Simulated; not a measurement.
# H₂S (triplet): correlated methods under varied settings at distance H1–H2 along a hydrogen transfer = 1.101 Å

What do other methods and options give for H₂S (triplet) at this geometry, and how long do they take?

The runs use an electronic-structure code, Gaussian basis; the settings change from run to run.

8 further runs of the same task are left out: 1 for a mislabelled method, 6 that didn't finish, 1 set aside as unsound or not needed.

## 1. The geometry

The geometry derives from fragments relaxed apart (PBE0/def2-TZVP) and kept rigid, so it is no stationary point. A hydrogen atom is moved between rigid fragments.

3 atoms, charge 0, spin multiplicity 3.

Atoms are counted from 1 here; the program's logs count them from 0.

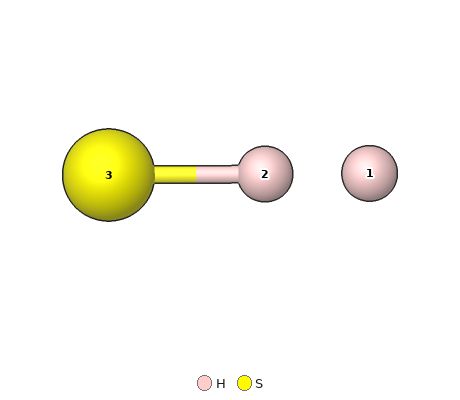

The structure; hydrogen pink, sulfur yellow; atoms are numbered from 1 in the order of the file.

## 2. CCSD(T) on UHF/def2-mTZVP

Contents of in.yaml:

```yaml
crystal:
  periodic: [false, false, false]
  atoms:
    - {symbol: H, position_ang: [0.000000, 0.000000, -1.283000]}
    - {symbol: H, position_ang: [0.000000, 0.000000, -0.182000]}
    - {symbol: S, position_ang: [0.000000, 0.000000, 1.465000]}
basis:
  gaussian: {orbitals: def2-mTZVP}
magnetization: {spin_polarized: true, initial_magnetization: 2}
correlation: {method: ccsd_t, electrons: valence}
output: {forces: true}
```

The run is started by

```console
> dft run in.yaml --threads 1 --pin off --events-out ev --progress --plain --max-ram 2393MiB
```

Output (excerpt; [...] marks lines left out):

```text
Functional definition: HF
  name "HF"
  cite "Fock, Z. Phys. 61, 126 (1930) doi:10.1007/BF01340294"
  parent pbe
[...]
266 factors; integrals over basis functions are off by at most 6.4e-4 eV
[...]
mean field -10845.68424367 eV, -398.5715444862 hartree, gradient 8.5e-6 eV, S^2 2.085705; 8 other end points of the search recorded, 0 dependent functions left out
determinant -10845.68424367 eV, -398.5715444862 hartree, with singles and doubles -10849.42461503 eV, -398.7090005984 hartree
determinant -10844.69807834 eV, -398.5353035786 hartree, with singles and doubles -10848.42448355 eV, -398.6722464443 hartree
5 core orbitals not correlated: weight in the atoms' cores, before any rotation towards them, 1.000 or more for the frozen orbitals, at most 0.000 for the correlated occupied ones
reference -10845.68424367 eV, -398.5715444862 hartree; 5, 3 occupied and 18, 20 virtual orbitals, 266 factors
second order -2.97623395 eV of doubles, -0.00000000 eV of singles
cycle   1  -3.73626920 eV  change   -9.4e-2 eV  update   1.3e-2
[...]
cycle  11  -3.74743154 eV  change    1.7e-6 eV  update   6.2e-7
perturbative correction -0.07543803 eV, -0.0027722963 hartree
[...]
Total energy: -10849.50711324 eV, -398.7120323514 hartree
Atom 0 at     0.000000     0.000000    -1.283000 Å, force    -0.000000    -0.000000     1.720851 eV/Å
Atom 1 at     0.000000     0.000000    -0.182000 Å, force    -0.000000     0.000000    -1.582214 eV/Å
Atom 2 at     0.000000     0.000000     1.465000 Å, force     0.000000    -0.000000    -0.138638 eV/Å
Dipole moment:    -0.000000     0.000000    -0.134486 e Å
```

Wall time 0.9 s (1 thread of Arm Neoverse V2, shared host).

From the report: ⟨S²⟩ of the determinant 2.086 (pure triplet: 2.00); correlation -3.8229 eV; T1 0.021; largest double amplitude 0.09.

## 3. CISDT/6-31G

Contents of in.yaml:

```yaml
crystal:
  periodic: [false, false, false]
  atoms:
    - {symbol: H, position_ang: [0.000000, 0.000000, -1.283000]}
    - {symbol: H, position_ang: [0.000000, 0.000000, -0.182000]}
    - {symbol: S, position_ang: [0.000000, 0.000000, 1.465000]}
basis:
  gaussian: {orbitals: 6-31G, fitting: {mean_field: def2-universal-jkfit}}
magnetization: {spin_polarized: false, initial_magnetization: 2}
correlation: {active_space: {ras: {orbitals: [3, 2, 7], electrons: 8, max_holes: 3, max_particles: 3}, fixed_orbitals: true}}
output: {forces: true}
```

Launched as before.

Output (excerpt; [...] marks lines left out):

```text
Functional definition: HF
  name "HF"
  cite "Fock, Z. Phys. 61, 126 (1930) doi:10.1007/BF01340294"
  parent pbe
[...]
164 factors; integrals over basis functions are off by at most 9.8e-2 eV
[...]
mean field -10844.31146264 eV, -398.5210957137 hartree, gradient 7.8e-7 eV, S^2 2.000000; 9 other end points of the search recorded, 0 dependent functions left out
reference -10844.31146264 eV, -398.5210957137 hartree; 10, 8 occupied and 7, 9 virtual orbitals, 164 factors
state -10846.23083679 eV, -398.5916314126 hartree
[...]
Total energy: -10846.23083679 eV, -398.5916314126 hartree
Atom 0 at     0.000000     0.000000    -1.283000 Å, force     0.000000     0.000000     1.891825 eV/Å
Atom 1 at     0.000000     0.000000    -0.182000 Å, force    -0.000000    -0.000000    -2.284872 eV/Å
Atom 2 at     0.000000     0.000000     1.465000 Å, force     0.000000     0.000000     0.393047 eV/Å
Dipole moment:     0.000000     0.000000    -0.147486 e Å
```

Wall time 0.66 s (1 thread of Arm Neoverse V2, shared host).

From the report: 7,600 determinants.

## 4. HF/STO-3G

Contents of in.yaml:

```yaml
crystal:
  periodic: [false, false, false]
  atoms:
    - {symbol: H, position_ang: [0.000000, 0.000000, -1.283000]}
    - {symbol: H, position_ang: [0.000000, 0.000000, -0.182000]}
    - {symbol: S, position_ang: [0.000000, 0.000000, 1.465000]}
basis:
  gaussian: {orbitals: STO-3G}
magnetization: {spin_polarized: true, initial_magnetization: 2}
hamiltonian: {xc: hf}
output: {forces: true, orbitals: {seedname: orbitals}}
```

Same command.

Output (excerpt; [...] marks lines left out):

```text
Functional definition: HF
  name "HF"
  cite "Fock, Z. Phys. 61, 126 (1930) doi:10.1007/BF01340294"
  parent pbe
[...]
115 factors; integrals over basis functions are off by at most 3.1e-5 eV
[...]
mean field -10725.95089160 eV, -394.1714249558 hartree, gradient 2.0e-5 eV, S^2 2.090114; 1 other end points of the search recorded, 0 dependent functions left out
[...]
reference -10725.95089160 eV, -394.1714249558 hartree; 10, 8 occupied and 1, 3 virtual orbitals, 115 factors
Total energy: -10725.95089160 eV, -394.1714249558 hartree
Atom 0 at     0.000000     0.000000    -1.283000 Å, force     0.000000    -0.000000     3.558103 eV/Å
Atom 1 at     0.000000     0.000000    -0.182000 Å, force    -0.000000     0.000000    -3.085598 eV/Å
Atom 2 at     0.000000     0.000000     1.465000 Å, force     0.000000     0.000000    -0.472505 eV/Å
Dipole moment:    -0.000000    -0.000000     0.008726 e Å
```

Run time: 0.06 s. Hardware: 1 thread of Arm Neoverse V2, shared host.

From the report: ⟨S²⟩ of the determinant 2.090 (pure triplet: 2.00).

## 5. CISD/def2-TZVP

Contents of in.yaml:

```yaml
crystal:
  periodic: [false, false, false]
  atoms:
    - {symbol: H, position_ang: [0.000000, 0.000000, -1.283000]}
    - {symbol: H, position_ang: [0.000000, 0.000000, -0.182000]}
    - {symbol: S, position_ang: [0.000000, 0.000000, 1.465000]}
basis:
  gaussian: {orbitals: def2-TZVP}
magnetization: {spin_polarized: false, initial_magnetization: 2}
correlation: {active_space: {ras: {orbitals: [3, 2, 39], electrons: 8, max_holes: 2, max_particles: 2}, fixed_orbitals: true}}
```

Same command.

Output:

```text
Functional definition: HF
  name "HF"
  cite "Fock, Z. Phys. 61, 126 (1930) doi:10.1007/BF01340294"
  parent pbe
  exchange = exact_x
  correlation = 0
317 factors; integrals over basis functions are off by at most 1.2e-3 eV
mean field evaluation 1: about -10845.0564 eV, gradient 6.8e0 eV
mean field evaluation 2: about -10845.0568 eV, gradient 6.8e0 eV
mean field evaluation 4: about -10845.3707 eV, gradient 7.8e-1 eV
mean field evaluation 8: about -10845.3734 eV, gradient 3.2e-3 eV
mean field evaluation 16: about -10844.7239 eV, gradient 6.8e-2 eV
mean field evaluation 32: about -10844.7649 eV, gradient 7.6e-1 eV
mean field evaluation 64: about -10844.6221 eV, gradient 6.4e0 eV
mean field -10845.37337189 eV, -398.5601201588 hartree, gradient 2.1e-6 eV, S^2 2.000000; 11 other end points of the search recorded, 0 dependent functions left out
reference -10845.37337189 eV, -398.5601201588 hartree; 10, 8 occupied and 39, 41 virtual orbitals, 317 factors
state -10850.60195532 eV, -398.7522670558 hartree
Total energy: -10850.60195532 eV, -398.7522670558 hartree
```

Run time: 1.6 s. Hardware: 1 thread of Arm Neoverse V2, shared host.

From the report: 32,832 determinants.

## 6. CCSDT(Q)/B on UHF/6-31G

Contents of in.yaml:

```yaml
crystal:
  periodic: [false, false, false]
  atoms:
    - {symbol: H, position_ang: [0.000000, 0.000000, -1.283000]}
    - {symbol: H, position_ang: [0.000000, 0.000000, -0.182000]}
    - {symbol: S, position_ang: [0.000000, 0.000000, 1.465000]}
basis:
  gaussian: {orbitals: 6-31G}
magnetization: {spin_polarized: true, initial_magnetization: 2}
correlation: {method: ccsdt_q_b, electrons: valence}
scf: {lower_state_search: off}
```

Launched as before.

Output (excerpt; [...] marks lines left out):

```text
Functional definition: HF
  name "HF"
  cite "Fock, Z. Phys. 61, 126 (1930) doi:10.1007/BF01340294"
  parent pbe
[...]
324 factors; integrals over basis functions are off by at most 7.7e-8 eV
[...]
mean field -10844.72309738 eV, -398.5362230113 hartree, gradient 2.1e-6 eV, S^2 2.082197; 0 other end points of the search recorded, 0 dependent functions left out
5 core orbitals not correlated: weight in the atoms' cores, before any rotation towards them, 1.000 or more for the frozen orbitals, at most 0.000 for the correlated occupied ones
reference -10844.72309738 eV, -398.5362230113 hartree; 5, 3 occupied and 7, 9 virtual orbitals, 324 factors
second order -1.03291214 eV of doubles, -0.00000000 eV of singles
cycle   1  -1.28107901 eV  change   -2.5e-1 eV  update   5.1e-2
[...]
cycle  15  -1.52930253 eV  change    3.7e-7 eV  update   2.2e-7
perturbative correction -0.00065995 eV, -0.0000242529 hartree
Total energy: -10846.25305986 eV, -398.5924480955 hartree
Checks for a lower state left out: stability, starts, cluster_reference, orbital_swaps, neighbouring_geometries, increment
```

It took 1.8 s on 1 thread of Arm Neoverse V2, shared host.

From the report: ⟨S²⟩ of the determinant 2.082 (pure triplet: 2.00); correlation -1.5300 eV; T1 0.020; largest double amplitude 0.12.

## 7. CCSD(T) on ROHF/def2-TZVP

Contents of in.yaml:

```yaml
crystal:
  periodic: [false, false, false]
  atoms:
    - {symbol: H, position_ang: [0.000000, 0.000000, -1.283000]}
    - {symbol: H, position_ang: [0.000000, 0.000000, -0.182000]}
    - {symbol: S, position_ang: [0.000000, 0.000000, 1.465000]}
basis:
  gaussian: {orbitals: def2-TZVP}
magnetization: {spin_polarized: false, initial_magnetization: 2}
correlation: {method: ccsd_t, electrons: outside_noble_gas}
```

The command is unchanged.

Output (excerpt; [...] marks lines left out):

```text
Functional definition: HF
  name "HF"
  cite "Fock, Z. Phys. 61, 126 (1930) doi:10.1007/BF01340294"
  parent pbe
[...]
317 factors; integrals over basis functions are off by at most 1.2e-3 eV
[...]
mean field -10845.37337189 eV, -398.5601201588 hartree, gradient 2.1e-6 eV, S^2 2.000000; 11 other end points of the search recorded, 0 dependent functions left out
[...]
determinant -10845.37337189 eV, -398.5601201588 hartree, with singles and doubles -10850.92411323 eV, -398.7641061406 hartree
determinant -10844.72386687 eV, -398.5362512897 hartree, with singles and doubles -10849.88315876 eV, -398.7258517693 hartree
5 core orbitals not correlated: weight in the atoms' cores, before any rotation towards them, 1.000 or more for the frozen orbitals, at most 0.000 for the correlated occupied ones
reference -10845.37337189 eV, -398.5601201588 hartree; 5, 3 occupied and 39, 41 virtual orbitals, 317 factors
second order -4.48419971 eV of doubles, -0.22924677 eV of singles
cycle   1  -5.49649826 eV  change   -1.8e-1 eV  update   1.2e-2
[...]
cycle   8  -5.50674916 eV  change   -1.3e-6 eV  update   4.3e-6
perturbative correction -0.19719092 eV, -0.0072466325 hartree
Total energy: -10851.07731197 eV, -398.7697360905 hartree
```

It took 1.7 s on 1 thread of Arm Neoverse V2, shared host.

From the report: correlation -5.7039 eV; T1 0.029; largest double amplitude 0.09.

## 8. MRCISD+Q(4,3)/def2-SVP

Edit in.yaml of step 7 so:

```diff
@@ -7,4 +7,4 @@
 basis:
-  gaussian: {orbitals: def2-TZVP}
+  gaussian: {orbitals: def2-SVP}
 magnetization: {spin_polarized: false, initial_magnetization: 2}
-correlation: {method: ccsd_t, electrons: outside_noble_gas}
+correlation: {method: fic_mrcisd_q, electrons: outside_noble_gas, active_space: {window: {electrons: 4, orbitals: 3}}}
```

Same command.

Output (excerpt; [...] marks lines left out):

```text
Functional definition: HF
  name "HF"
  cite "Fock, Z. Phys. 61, 126 (1930) doi:10.1007/BF01340294"
  parent pbe
[...]
266 factors; integrals over basis functions are off by at most 1.6e-3 eV
[...]
mean field -10841.68182762 eV, -398.4244584091 hartree, gradient 2.4e-6 eV, S^2 2.000000; 11 other end points of the search recorded, 0 dependent functions left out
reference -10841.68182762 eV, -398.4244584091 hartree; 10, 8 occupied and 18, 20 virtual orbitals, 266 factors
state -10841.68182762 eV, -398.4244584091 hartree
contracted CI cycle   1: correlation 0.00000000 eV, 0.0000000000 hartree, residual 1.57e1 eV
contracted CI cycle   2: correlation -4.01869627 eV, -0.1476843638 hartree, residual 2.47e0 eV
contracted CI cycle   3: correlation -4.13559127 eV, -0.1519801761 hartree, residual 5.78e-1 eV
contracted CI cycle   4: correlation -4.14195378 eV, -0.1522139940 hartree, residual 1.41e-1 eV
contracted CI cycle   5: correlation -4.14229359 eV, -0.1522264818 hartree, residual 3.31e-2 eV
contracted CI cycle   6: correlation -4.14231247 eV, -0.1522271753 hartree, residual 9.62e-3 eV
contracted CI cycle   7: correlation -4.14231470 eV, -0.1522272574 hartree, residual 3.70e-3 eV
contracted CI cycle   8: correlation -4.14231505 eV, -0.1522272702 hartree, residual 1.40e-3 eV
contracted CI cycle   9: correlation -4.14231509 eV, -0.1522272717 hartree, residual 4.58e-4 eV
state -10841.68182762 eV, -398.4244584091 hartree; corrected -10846.17387524 eV, -398.5895381143 hartree
WARN: 1 active orbitals are nearly empty or full. The corrections depend on them more than the energy does, and are more stable in an active space without them
Total energy: -10846.17387524 eV, -398.5895381143 hartree
```

Wall time 0.54 s (1 thread of Arm Neoverse V2, shared host).

From the report: 2 determinants; active occupations 2.00, 1.00, 1.00. The report marks this result as in doubt.

## 9. CCSD(T) on ROHF/cc-pVTZ

Contents of in.yaml:

```yaml
crystal:
  periodic: [false, false, false]
  atoms:
    - {symbol: H, position_ang: [0.000000, 0.000000, -1.283000]}
    - {symbol: H, position_ang: [0.000000, 0.000000, -0.182000]}
    - {symbol: S, position_ang: [0.000000, 0.000000, 1.465000]}
basis:
  gaussian: {orbitals: cc-pVTZ}
magnetization: {spin_polarized: false, initial_magnetization: 2}
correlation: {method: ccsd_t, electrons: valence}
accuracy: high
```

Launched as before.

Output (excerpt; [...] marks lines left out):

```text
Functional definition: HF
  name "HF"
  cite "Fock, Z. Phys. 61, 126 (1930) doi:10.1007/BF01340294"
  parent pbe
[...]
817 factors; integrals over basis functions are off by at most 4.0e-9 eV
[...]
mean field -10845.58674071 eV, -398.5679613182 hartree, gradient 3.2e-8 eV, S^2 2.000000; 11 other end points of the search recorded, 0 dependent functions left out
[...]
determinant -10845.58674071 eV, -398.5679613182 hartree, with singles and doubles -10851.32304232 eV, -398.7787665144 hartree
determinant -10844.93526843 eV, -398.5440201536 hartree, with singles and doubles -10850.34330653 eV, -398.7427618882 hartree
5 core orbitals not correlated: weight in the atoms' cores, before any rotation towards them, 1.000 or more for the frozen orbitals, at most 0.000 for the correlated occupied ones
reference -10845.58674071 eV, -398.5679613182 hartree; 5, 3 occupied and 52, 54 virtual orbitals, 817 factors
second order -4.68270633 eV of doubles, -0.22887138 eV of singles
cycle   1  -5.65435179 eV  change   -2.3e-1 eV  update   1.5e-2
[...]
cycle  22  -5.66810416 eV  change  -1.4e-10 eV  update  1.4e-10
perturbative correction -0.20478281 eV, -0.0075256295 hartree
Total energy: -10851.45962768 eV, -398.7837859337 hartree
```

Run time: 4.2 s. Hardware: 1 thread of Arm Neoverse V2, shared host; peak memory 0.27 GiB.

From the report: correlation -5.8729 eV; T1 0.029; largest double amplitude 0.08.

## 10. All runs side by side

Where basis and cores are those of an earlier UCCSDT(Q)/cc-pVTZ run (-10851.4935 eV), and the state is the same kind, the miss against it is given. † marks a result that the program doubts.

```csv
level,correlated,functions,energy (eV),from UCCSDT(Q) (meV),time
CCSD(T) on UHF/def2-mTZVP,valence,28,-10849.5071,,0.9 s
CISDT/6-31G,valence,17,-10846.2308,,0.66 s
HF/STO-3G,,11,-10725.9509,,0.06 s
CISD/def2-TZVP,outside noble gas,49,-10850.6020,,1.6 s
CCSDT(Q)/B on UHF/6-31G,valence,17,-10846.2531,,1.8 s
CCSD(T) on ROHF/def2-TZVP,outside noble gas,49,-10851.0773,,1.7 s
"MRCISD+Q(4,3)/def2-SVP †",outside noble gas,28,-10846.1739,,0.54 s
CCSD(T) on ROHF/cc-pVTZ,valence,62,-10851.4596,33.9,4.2 s
```

## 11. Outcome

| quantity | value |
| --- | --- |
| runs | 8 |
| quickest | HF/STO-3G, 0.06 s |
| slowest | CCSD(T) on ROHF/cc-pVTZ, 4.2 s |

What this shows: Total energies in different bases, with other cores or another treatment of relativity can't be set against each other. CCSD(T) on ROHF/cc-pVTZ took 69 times as long as HF/STO-3G; the jobs differ in more than the method.
